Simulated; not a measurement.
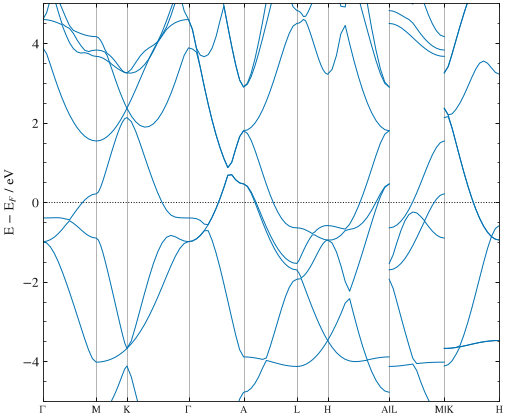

Band structure. Energies are counted from the Fermi level.

The input:

```yaml
crystal:
  lattice:
    - [3.7795013321, 0.0, 0.0]
    - [-1.889750666, 3.2731441672, 0.0]
    - [0.0, 0.0, 3.1699582]
  atoms:
    - { symbol: Hf, position: [0.0, 0.0, 0.0] }
    - { symbol: Be, position: [0.6666666667, 0.3333333333, 0.5] }
    - { symbol: Be, position: [0.3333333333, 0.6666666667, 0.5] }
hamiltonian:
  xc: pbesol
  pseudopotentials: { kind: paw }
kpoints:
  mp_grid: { grid: [7, 7, 7] }
  band_path:
    path:
      - [[0.0, 0.0, 0.0], [0.5, 0.0, 0.0], [0.3333333333, 0.3333333333, 0.0], [0.0, 0.0, 0.0], [0.0, 0.0, 0.5], [0.5, 0.0, 0.5], [0.3333333333, 0.3333333333, 0.5], [0.0, 0.0, 0.5]]
      - [[0.5, 0.0, 0.5], [0.5, 0.0, 0.0]]
      - [[0.3333333333, 0.3333333333, 0.0], [0.3333333333, 0.3333333333, 0.5]]
    npoints: 14
scf:
  occupations: { method: fermi_dirac, width: 0.05 }
  n_extra_bands: 7
output:
  forces: true
  stress: true
  eigenvalues: true
  fatbands: false
```

System: AlB2-type Be₂Hf, space group P6/mmm (No. 191), 3 atoms in the cell.

Level of theory: PBEsol, built-in PAW, no spin polarisation, no spin-orbit coupling, 7×7×7 k mesh, 420 eV cutoff, Fermi-Dirac smearing of 0.05 eV.

### Does this material conduct, going by its bands?

A metal: 3 bands cross the Fermi level along this path.

### On which lines of the path do bands cross the Fermi level?

Bands cross the Fermi level on Γ–M, K–Γ, Γ–A, A–L, H–A, L–M and K–H, and not on M–K and L–H.

Spin-orbit coupling is left out, which matters for Hf. The PAW data sets were made with another functional. The k mesh is thin for a metal, so its Fermi level is uncertain. The cell comes from a database of computed structures, and whether it is the stable form of this composition wasn't checked.

The PBEsol band structure behind this (3 atoms in its input) took 2.1 s of wall time on 2 threads of Arm Neoverse V2, with a peak memory of 0.32 GiB. Command: `dft run input.yaml --threads 2 --pin off --max-ram 5632MiB --backend cpu --events-out ev --progress --plain --runs-dir out`. The host was shared, and the program was a development build.
